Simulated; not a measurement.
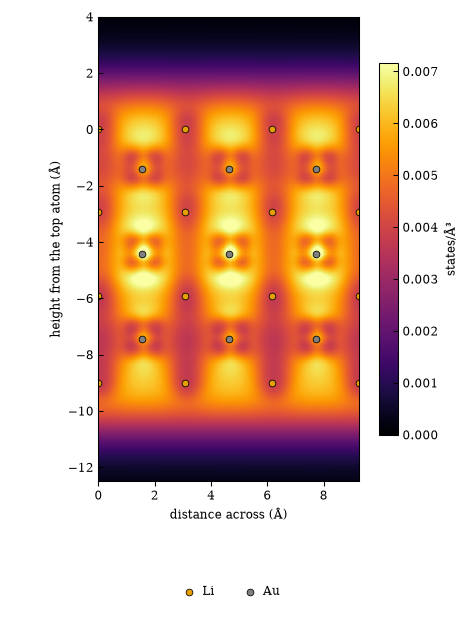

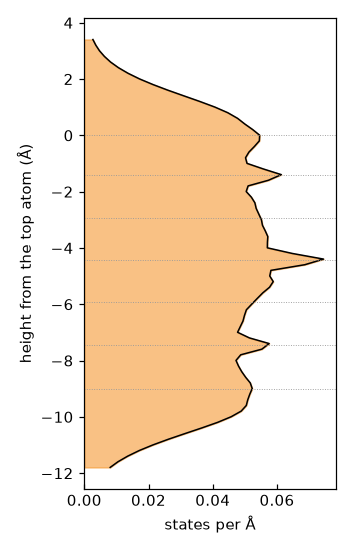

Density of all states between 0.00 and +0.25 eV (zero: the Fermi level) of LiAu(100) (Pm-3m bulk, the cell from a database of computed structures, not from a measurement, 7 atomic planes (those closer than 0.6 Å count as one), 9 Å, Li-terminated, slab composition Li4Au3): side view, averaged along the second cell vector, and the full density summed over planes, the part near the nuclei included (dotted lines mark the atomic planes).

The first picture shows the smooth PAW orbitals' density alone; the shares below count all of it.

All numbers here come from DFT PBEsol, scalar-relativistic, plane waves, PAW. Cutoff 420 eV, 23 × 23 k-points, Gaussian smearing 0.1 eV, dipole correction. The slab is a cut without reconstruction beyond its cell, at the source's lattice constants, with its lower half held fixed and the rest relaxed. No spin polarisation. Spin–orbit coupling is left out; with Au it can shift levels and gaps. The run couldn't confirm all of its levels under its output density. The run warns that the functional's potential is rough in the thin density of the vacuum, where the tip is; weak contrasts and barriers may feel it.

Input

```yaml
crystal:
  lattice:
    - [3.08394824, 0.0, 0.0]
    - [0.0, 3.08394824, 0.0]
    - [0.0, 0.0, 27.2518448569]
  atoms:
    - { symbol: Li, position: [0.0, 0.0, 0.3302528709] }
    - { symbol: Au, position: [0.5, 0.5, 0.3868352506] }
    - { symbol: Li, position: [0.0, 0.0, 0.4434176203] }
    - { symbol: Au, position: [0.5, 0.5, 0.4977917543] }
    - { symbol: Li, position: [0.0, 0.0, 0.5526105188] }
    - { symbol: Au, position: [0.5, 0.5, 0.6082932604] }
    - { symbol: Li, position: [0.0, 0.0, 0.6603142217] }
basis:
  ecutwfc: 420.0
  fft_grid_basis: typed
kpoints:
  mp_grid: { grid: [23, 23, 1] }
hamiltonian:
  xc: pbesol
  pseudopotentials: { kind: paw }
scf:
  occupations: { method: gaussian, width: 0.1 }
output:
  forces: true
  eigenvalues: true
  band_densities:
    - { e_range: [-2.0, -1.0] }
    - { e_range: [-1.0, -0.5] }
    - { e_range: [-0.5, -0.25] }
    - { e_range: [-0.25, 0.0] }
    - { e_range: [0.0, 0.25] }
    - { e_range: [0.25, 0.5] }
    - { e_range: [0.5, 1.0] }
    - { e_range: [1.0, 1.5] }
  band_residual_tolerance: 1.0e-05
  write_potential: true
  elf: true
  write_density: true
  volumetric_format: npy
efield:
  axis: 3
  dipole_correction: true
  ramp_width: 0.04
checkpoint:
  read: start.run
  write: ck
  compress: false
  write_wavefunctions: false
  write_every: 100000
```

Launched as:

```sh
dft run input.yaml --threads 1 --pin off --max-ram 2211MiB --backend cpu --events-out ev --progress --plain --runs-dir out
```

Run time of this step alone (it restarts from the relaxed density): 2.5 min on 1 thread of Arm Neoverse V1, on a shared host, peak memory 0.8 GiB.

Where in the slab do these states sit?

Answer. The window holds 0.68 states per cell. Shares by plane (space cut midway between planes), top to bottom: Li 19 %, Au 11 %, Li 13 %, Au 13 %, Li 12 %, Au 12 %, Li 20 %; the outer planes' shares include the vacuum, and density in a gap between layers is shared out between the planes on either side. The outer planes of both faces hold more than their share.
